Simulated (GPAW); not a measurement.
# TaC (Fm-3m): the C K absorption edge, part 3 of 3

How does the C K edge of TaC (Fm-3m) move when the bonds are compressed or stretched?

GPAW 26.7.0; X-ray absorption from dipole matrix elements to empty bands, plane-wave PAW LDA.

So far. Step 4 (Spectrum with XCH, C atom 2): The total-energy difference is 286.28 eV. One term is added: -6.67 eV, since the hole is spin-paired here and a spin-polarised one costs that much less in the free atom (computed apart). The photon energy is then 279.61 eV. The functional leaves an error in such absolute values: in the free atom LDA prices this hole 2.9 eV below PBE (computed apart), and PBE is itself good to a few eV. Step 6 (Spectrum with XCH, C atom 2): The scaled spectrum changes by 8 % r.m.s.

The database entry behind the starting cell differs from later determinations by our own check (0.1 to 0.3 % short, probably kX units), so it need not match the best structure at ambient conditions.

## (8) Spectrum with XCH, C atom 2

Shorter bonds are expected to push antibonding states and scattering resonances up, and longer ones down; the cell is scaled to test that.

Changed against the first core-hole run: volume scale from 1 to 1.06.

xas.py reads:

```python
import numpy as np
from ase import Atoms
from ase.parallel import parprint, paropen
from gpaw import GPAW, PW, FermiDirac, Mixer, MixerDif, setup_paths
from gpaw.test import gen
setup_paths.insert(0, '.')
gen('C', name='fch1s', xcname='LDA', corehole=(1, 0, 1), write_xml=True)
from gpaw.mpi import world
world.barrier()

atoms = Atoms('Ta6C6',
    cell=[[2.2665993, 4.53319861, 2.2665993],
     [4.53319861, -2.2665993, -2.2665993],
     [-2.2665993, 4.53319861, -2.2665993]],
    scaled_positions=[[0, 0, 0],
     [0.5, 0.33333333, 0.16666667],
     [0, 0.66666667, 0.33333333],
     [0, 0.33333333, 0.66666667],
     [0.5, 0.66666667, 0.83333333],
     [0.5, 0, 0.5],
     [0.75, 0, 0.75],
     [0.25, 0.33333333, 0.91666667],
     [0.75, 0.66666667, 0.08333333],
     [0.75, 0.33333333, 0.41666667],
     [0.25, 0.66666667, 0.58333333],
     [0.25, 0, 0.25]],
    pbc=True)
atoms.calc = calc = GPAW(legacy_gpaw=True, mode=PW(430), xc='LDA', setups={6: 'fch1s'},
    kpts={'size': (4, 4, 4), 'gamma': True}, occupations=FermiDirac(0.1),
    charge=-1, mixer=Mixer(0.1, 5, 50), maxiter=150,
    convergence={'density': 0.0001}, txt='scf.txt')
energy = atoms.get_potential_energy() + calc.get_reference_energy()
ef = calc.get_fermi_level()
out = dict(energy=energy, fermi=ef, forces=atoms.get_forces().tolist())
parprint(f'all-electron energy {energy:.4f} eV, Fermi level {ef:.4f} eV')
ev = np.array([[calc.get_eigenvalues(k, s) for k in range(len(calc.get_ibz_k_points()))] for s in range(calc.get_number_of_spins())])
out['homo'], out['lumo'], out['counts'] = ev[ev < ef].max(), ev[ev > ef].min(), sorted(set((ev < ef).sum((0, 2)).tolist()))
out['filled'] = (ev[:, 0] < ef).sum(1).tolist()

from ase.units import Ha
from gpaw.xas import dipole_matrix_elements
nb = int(calc.get_number_of_electrons() / 2) + 116
top, nb = nb, nb + 8 + nb // 12
nscf = calc.fixed_density(kpts={'size': (4, 5, 5), 'gamma': True}, nbands=nb,
    convergence={'bands': top, 'eigenstates': 1e-5}, maxiter=60, txt='nscf.txt')
cell = atoms.cell.array
ops = [cell.T @ U.T @ np.linalg.inv(cell.T) for U in nscf.wfs.kd.symmetry.op_scc]
E = np.arange(-6, 34, 0.1)
fwhm = np.interp(E, [4, 25], [0.9, 3.5])
Y, X, zero, highest = 0, 0, 1e9, 1e9
for spin in range(nscf.get_number_of_spins()):
    wfs = nscf.wfs
    A = dipole_matrix_elements(wfs.setups[6])
    eps = np.zeros((wfs.kd.nibzkpts, nb))
    d = np.zeros((3, A.shape[1], wfs.kd.nibzkpts, nb), complex)
    for kpt in wfs.kpt_u:
        if kpt.s == spin and 6 in kpt.P_ani:
            eps[kpt.k] = kpt.eps_n * Ha
            d[:, :, kpt.k] = (kpt.weight * wfs.nspins / 2) ** 0.5 * np.inner(A, kpt.P_ani[6])
    world.sum(eps)
    world.sum(d)
    T = np.einsum('amkn,bmkn->abkn', d, d.conj()).real
    T = sum(np.einsum('ai,ijkn,bj->abkn', R, T, R) for R in ops) / len(ops)
    empty = eps > ef
    zero, highest = min(zero, eps[empty].min()), min(highest, eps[:, top - 1].min())
    lines = [(eps, T, empty)] if spin == 0 else lines + [(eps, T, empty)]
for eps, T, empty in lines:
    f = np.einsum('aakn->akn', T).reshape(3, -1)
    x = eps.ravel() - zero
    w = np.interp(x, E, fwhm) / 2.35482
    g = np.exp(-0.5 * ((E[:, None] - x) / w) ** 2) / (w * (2 * np.pi) ** 0.5)
    Y = Y + (f * empty.ravel()) @ g.T
    X = X + (f * ~empty.ravel()) @ g.T
out.update(E=E.round(2).tolist(), xas=Y.tolist(), xes=X.tolist(), zero=zero, valid=highest - zero, nk=len(eps), nb=nb)
for i in range(0, len(E), 10):
    parprint(f'{E[i]:7.2f}', *(f'{v:10.3e}' for v in Y[:, i]))
import json
with paropen('out.json', 'w') as f:
    json.dump(out, f)
```

Launch:

```sh
$ OMP_NUM_THREADS=1 mpirun -n 2 gpaw python xas.py
```

Numbers of over 12 decimals in the logs are rounded to 6 here.

The log of the run:

```text
Input parameters:
  charge: -1
  convergence: {density: 0.0001}
  kpts: {gamma: True,
         size: (4, 4, 4)}
  maxiter: 150
  mixer: {backend: pulay,
          beta: 0.1,
          method: separate,
          nmaxold: 5,
          weight: 50}
  mode: {ecut: 430.0,
         name: pw}
  occupations: {fixmagmom: False,
                name: fermi-dirac,
                width: 0.1}
  setups: {6: fch1s}

Initialize ...

[...]
*p    :     0.211676
*d    :     0.000000
--------------------------------

Diagonalizing with gridspacing h=0.050

state   all-electron     PAW
-------------------------------
2s:      -1.088966    -1.089850
2p:      -0.788324    -0.789871
*d:                   -0.068511
*f:                   -0.014334
-------------------------------
all-electron energy -2549494.0310 eV, Fermi level 13.1123 eV
[...]
32.00  1.034e-04  9.999e-05  1.034e-04
  33.00  8.535e-05  8.500e-05  8.534e-05
[key lines of the parts left out:]
Converged after 19 iterations.
Dipole moment: (0.002459, 0.106994, 0.002459) |e|*Ang
Free energy:   -148.866343
Fermi level: 13.11231
```

Wall time 8.6 min (2 MPI ranks of Arm Neoverse V1, shared host); peak memory 0.69 GiB; 17 min of CPU time.

```
E (eV)  first run  this run
  -2.0       0.00      0.00
  -1.0       0.01      0.00
   0.0       0.52      0.41
   1.0       1.13      1.23
   2.0       1.51      1.69
   3.0       1.82      1.71
   4.0       0.86      0.79
   5.0       0.79      0.92
   6.0       0.90      1.12
   7.0       1.29      1.59
   8.0       1.67      1.97
   9.0       1.97      1.72
  10.0       1.54      1.51
  11.0       1.50      1.53
  12.0       1.34      1.02
  13.0       0.89      0.63
  14.0       0.58      0.47
  15.0       0.44      0.47
  16.0       0.44      0.43
  17.0       0.38      0.27
  18.0       0.24      0.19
  19.0       0.19      0.25
  20.0       0.26      0.31
  21.0       0.31      0.31
  22.0       0.31      0.34
  23.0       0.34      0.44
  24.0       0.45      0.57
  25.0       0.55      0.68
  26.0       0.66      0.87
  27.0       0.83      1.12
  28.0       1.08      1.27
  29.0       1.24      1.18
  30.0       1.19      0.90
  31.0       0.94      0.61
  32.0       0.66      0.42
```

This run also has another mesh (4×5×5 against 5×5×5), so the 16 % r.m.s. difference can't be laid on the changed setting alone. The highest intensity below 16 eV goes from 8.8 eV (1.99) to 8.2 eV (2.00).

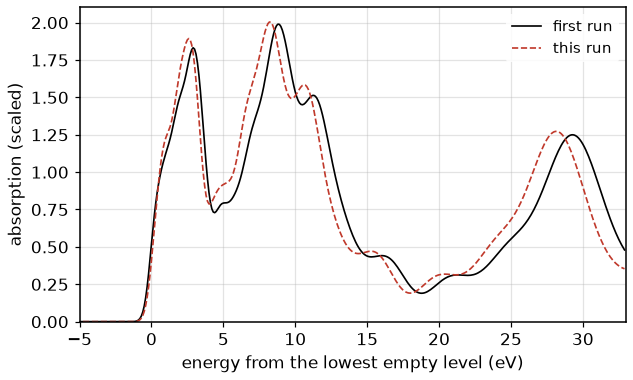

The effect of the change (volume scale from 1 to 1.06).

The photon energy of the zero moves by +0.09 eV.

## (9) Reference energy of the supercell

The cell changes for the next run, so it gets a reference energy of its own.

The cell differs from the one that the last finished run ended in (a 5.552 → 5.604 Å, b 5.552 → 5.604 Å, c 5.552 → 5.604 Å).

scf.py reads:

```python
import numpy as np
from ase import Atoms
from ase.parallel import parprint, paropen
from gpaw import GPAW, PW, FermiDirac, Mixer, MixerDif, setup_paths
from gpaw.test import gen
setup_paths.insert(0, '.')
gen('C', name='nch1s', xcname='LDA', corehole=(1, 0, 0), write_xml=True)
from gpaw.mpi import world
world.barrier()

atoms = Atoms('Ta6C6',
    cell=[[2.2877837, 4.57556741, 2.2877837],
     [4.57556741, -2.2877837, -2.2877837],
     [-2.2877837, 4.57556741, -2.2877837]],
    scaled_positions=[[0, 0, 0],
     [0.5, 0.33333333, 0.16666667],
     [0, 0.66666667, 0.33333333],
     [0, 0.33333333, 0.66666667],
     [0.5, 0.66666667, 0.83333333],
     [0.5, 0, 0.5],
     [0.75, 0, 0.75],
     [0.25, 0.33333333, 0.91666667],
     [0.75, 0.66666667, 0.08333333],
     [0.75, 0.33333333, 0.41666667],
     [0.25, 0.66666667, 0.58333333],
     [0.25, 0, 0.25]],
    pbc=True)
atoms.calc = calc = GPAW(legacy_gpaw=True, mode=PW(430), xc='LDA', setups={6: 'nch1s'},
    kpts={'size': (4, 4, 4), 'gamma': True}, occupations=FermiDirac(0.1),
    charge=0, mixer=Mixer(0.1, 5, 50), maxiter=150,
    convergence={'density': 0.0001}, txt='scf.txt')
energy = atoms.get_potential_energy() + calc.get_reference_energy()
ef = calc.get_fermi_level()
out = dict(energy=energy, fermi=ef, forces=atoms.get_forces().tolist())
parprint(f'all-electron energy {energy:.4f} eV, Fermi level {ef:.4f} eV')
ev = np.array([[calc.get_eigenvalues(k, s) for k in range(len(calc.get_ibz_k_points()))] for s in range(calc.get_number_of_spins())])
out['homo'], out['lumo'], out['counts'] = ev[ev < ef].max(), ev[ev > ef].min(), sorted(set((ev < ef).sum((0, 2)).tolist()))
out['filled'] = (ev[:, 0] < ef).sum(1).tolist()
import json
with paropen('out.json', 'w') as f:
    json.dump(out, f)
```

Launch:

```sh
$ OMP_NUM_THREADS=1 mpirun -n 2 gpaw python scf.py
```

The log of the run:

```text
Input parameters:
  convergence: {density: 0.0001}
  kpts: {gamma: True,
         size: (4, 4, 4)}
  maxiter: 150
  mixer: {backend: pulay,
          beta: 0.1,
          method: separate,
          nmaxold: 5,
          weight: 50}
  mode: {ecut: 430.0,
         name: pw}
  occupations: {fixmagmom: False,
                name: fermi-dirac,
                width: 0.1}
  setups: {6: nch1s}

Initialize ...

[...]
2s(2) :    -0.501207     1.045313
*s    :     0.498793
2p(2) :    -0.198967     0.954320
*p    :     0.801033
*d    :     0.000000
--------------------------------

Diagonalizing with gridspacing h=0.050

state   all-electron     PAW
-------------------------------
2s:      -0.501207    -0.501829
2p:      -0.198967    -0.199729
*d:                    0.045938
*f:                    0.074849
-------------------------------
all-electron energy -2549779.7086 eV, Fermi level 12.5706 eV
[key lines of the parts left out:]
Converged after 21 iterations.
Dipole moment: (-0.000000, 0.000000, -0.000000) |e|*Ang
Free energy:   -133.034097
Fermi level: 12.57058
```

Elapsed: 2.6 min, on 2 MPI ranks; peak memory 0.34 GiB; 5.1 min of CPU time.

Reference energy: -2549779.709 eV with the cores included.

## (10) Spectrum with XCH, C atom 2

Shorter bonds are expected to push antibonding states and scattering resonances up, and longer ones down; the cell is scaled to test that.

Changed against the first core-hole run: volume scale from 1 to 1.09.

xas.py: that of step 8 with these lines changed.

```diff
@@ -11,5 +11,5 @@
 atoms = Atoms('Ta6C6',
-    cell=[[2.2665993, 4.53319861, 2.2665993],
-     [4.53319861, -2.2665993, -2.2665993],
-     [-2.2665993, 4.53319861, -2.2665993]],
+    cell=[[2.2877837, 4.57556741, 2.2877837],
+     [4.57556741, -2.2877837, -2.2877837],
+     [-2.2877837, 4.57556741, -2.2877837]],
     scaled_positions=[[0, 0, 0],
@@ -41,3 +41,3 @@
 from gpaw.xas import dipole_matrix_elements
-nb = int(calc.get_number_of_electrons() / 2) + 116
+nb = int(calc.get_number_of_electrons() / 2) + 118
 top, nb = nb, nb + 8 + nb // 12
```

Launch:

```sh
$ OMP_NUM_THREADS=1 mpirun -n 2 gpaw python xas.py
```

The log of the run:

```text
Input parameters:
  charge: -1
  convergence: {density: 0.0001}
  kpts: {gamma: True,
         size: (4, 4, 4)}
  maxiter: 150
  mixer: {backend: pulay,
          beta: 0.1,
          method: separate,
          nmaxold: 5,
          weight: 50}
  mode: {ecut: 430.0,
         name: pw}
  occupations: {fixmagmom: False,
                name: fermi-dirac,
                width: 0.1}
  setups: {6: fch1s}

Initialize ...

[...]
*p    :     0.211676
*d    :     0.000000
--------------------------------

Diagonalizing with gridspacing h=0.050

state   all-electron     PAW
-------------------------------
2s:      -1.088966    -1.089850
2p:      -0.788324    -0.789871
*d:                   -0.068511
*f:                   -0.014334
-------------------------------
all-electron energy -2549493.2944 eV, Fermi level 12.6839 eV
[...]
32.00  8.899e-05  8.752e-05  8.899e-05
  33.00  8.363e-05  8.496e-05  8.363e-05
[key lines of the parts left out:]
Converged after 21 iterations.
Dipole moment: (0.003352, 0.106662, 0.003352) |e|*Ang
Free energy:   -148.131914
Fermi level: 12.68393
```

Wall time 9 min (2 MPI ranks); peak memory 0.71 GiB; 18 min of CPU time.

```
E (eV)  first run  this run
  -2.0       0.00      0.00
  -1.0       0.01      0.00
   0.0       0.52      0.43
   1.0       1.13      1.26
   2.0       1.51      1.77
   3.0       1.82      1.61
   4.0       0.86      0.83
   5.0       0.79      0.97
   6.0       0.90      1.29
   7.0       1.29      1.70
   8.0       1.67      2.01
   9.0       1.97      1.59
  10.0       1.54      1.58
  11.0       1.50      1.44
  12.0       1.34      0.86
  13.0       0.89      0.55
  14.0       0.58      0.47
  15.0       0.44      0.48
  16.0       0.44      0.39
  17.0       0.38      0.23
  18.0       0.24      0.20
  19.0       0.19      0.28
  20.0       0.26      0.32
  21.0       0.31      0.31
  22.0       0.31      0.38
  23.0       0.34      0.50
  24.0       0.45      0.63
  25.0       0.55      0.77
  26.0       0.66      0.99
  27.0       0.83      1.22
  28.0       1.08      1.26
  29.0       1.24      1.05
  30.0       1.19      0.73
  31.0       0.94      0.48
  32.0       0.66      0.36
```

This run also has another mesh (4×5×5 against 5×5×5), so part of the 22 % r.m.s. difference comes from the mesh. The highest intensity below 16 eV goes from 8.8 eV (1.99) to 8.0 eV (2.01).

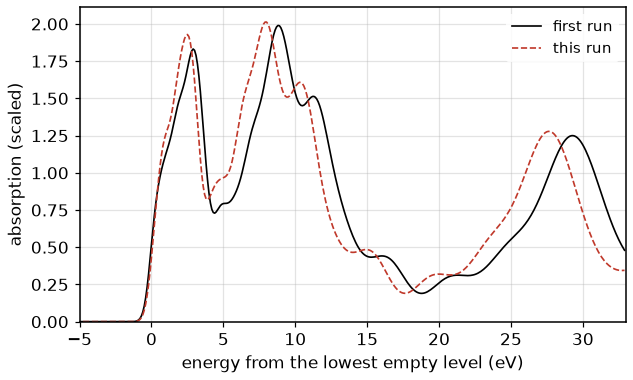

The effect of the change (volume scale from 1 to 1.09).

The photon energy of the zero moves by +0.13 eV.

## (11) The volumes side by side

```
volume  nearest distance (Å)  shift of the zero (eV)  maximum 1 (eV above own zero)  maximum 2 (eV above own zero)  maximum 3 (eV above own zero)
  0.97                 2.201                   -0.05                            3.1                            9.2                           11.6
     1                 2.223                   +0.00                            2.9                            8.8                           11.3
  1.06                 2.267                   +0.09                            2.6                            8.2                           10.6
  1.09                 2.288                   +0.13                            2.5                            8.0                           10.3
```

The curves, each shifted by its zero's change so that they share one photon-energy axis, counted from the zero at V × 1:

```
E (eV)  V × 0.97  V × 1  V × 1.06  V × 1.09
  -2.0      0.00   0.00      0.00      0.00
  -1.0      0.01   0.01      0.00      0.00
   0.0      0.56   0.52      0.32      0.31
   1.0      1.10   1.13      1.20      1.21
   2.0      1.46   1.51      1.64      1.69
   3.0      1.80   1.82      1.79      1.75
   4.0      0.95   0.86      0.80      0.82
   5.0      0.75   0.79      0.91      0.96
   6.0      0.82   0.90      1.08      1.21
   7.0      1.16   1.29      1.56      1.66
   8.0      1.50   1.67      1.94      2.01
   9.0      1.96   1.97      1.77      1.65
  10.0      1.67   1.54      1.50      1.55
  11.0      1.43   1.50      1.55      1.50
  12.0      1.41   1.34      1.07      0.93
  13.0      1.02   0.89      0.65      0.58
  14.0      0.68   0.58      0.47      0.47
  15.0      0.46   0.44      0.47      0.48
  16.0      0.42   0.44      0.44      0.41
  17.0      0.40   0.38      0.29      0.24
  18.0      0.28   0.24      0.19      0.20
  19.0      0.19   0.19      0.24      0.27
  20.0      0.23   0.26      0.31      0.32
  21.0      0.29   0.31      0.31      0.31
  22.0      0.31   0.31      0.33      0.36
  23.0      0.32   0.34      0.43      0.49
  24.0      0.39   0.45      0.56      0.61
  25.0      0.50   0.55      0.67      0.74
  26.0      0.59   0.66      0.85      0.96
  27.0      0.72   0.83      1.10      1.20
  28.0      0.93   1.08      1.26      1.27
  29.0      1.16   1.24      1.20      1.09
  30.0      1.23   1.19      0.93      0.77
  31.0      1.09   0.94      0.63      0.51
  32.0      0.82   0.66      0.43      0.37
```

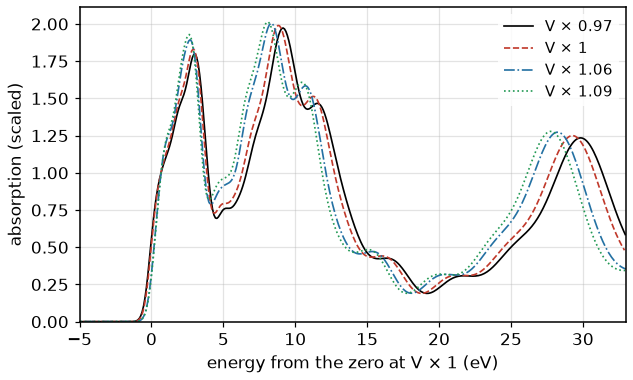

The edge at each volume, on one photon-energy scale.

## (12) What came out

| Quantity | Value |
| --- | --- |
| absorber and edge | C K, atom 2 of the ground-state input (counted from 1) |
| surroundings | 6 Ta at 2.22 Å (octahedral, site symmetry m-3m) |
| highest intensity below 16 eV | 8.8 eV above the zero, height 1.99 |
| photon energy of the zero, with the added terms | 279.6 eV (raw 286.3 eV; LDA puts this hole about 3 eV below PBE, itself good to a few eV) |

**Reading.** From V × 0.97 to V × 1.09 the nearest distance grows by 0.087 Å and the zero moves by +0.18 eV. Above their own zero, the maxima move from 3.1 to 2.5 eV, from 9.2 to 8.0 eV and from 11.6 to 10.3 eV. The meshes differ between volumes, which adds to the changes. The C K edge of atom 2, with 6 Ta at 2.22 Å (octahedral, site symmetry m-3m), has its highest intensity of the first 16 eV at 8.8 eV above the zero, near 288 eV in photon energy (LDA puts this hole about 3 eV below PBE, itself good to a few eV), 2.0 times the mean level of the first 20 eV (Gaussian full width 0.9 eV up to 4 eV, rising linearly to 3.5 eV at 25 eV). The holes are only 5.4 Å apart, so the shape is probably not converged with cell size; no larger cell was run here. The mesh is coarse (0.28 Å⁻¹ between points), so small maxima may be mesh ripples. Lifetime broadening is put in by hand, and intensities beyond about 20 eV depend on it and on the partial waves; weight that the partial waves miss at high energy is lost. The structure is a published determination, not relaxed.

[Banner, clock and machine lines of the logs are left out without a mark of their own.]

[Logs are printed without paths, hosts, clocks, repeated set-up lines and the standing remarks that a program may print on its own settings, such as how far it seeks lower states.]

[Hosts, paths, dates, database ids (printed as entryN), source tags and the programs' standing remarks are cut or masked in the printed files.]

[Lists of maxima count a maximum above −3 eV only where it reaches 4 % of the highest in the window and stands out from its surroundings by 2 % of it (1.5 % where it reaches 55 %); shoulders and weaker maxima are passed over, and of the rest the first, up to two pre-edge ones and the few strongest are named.]
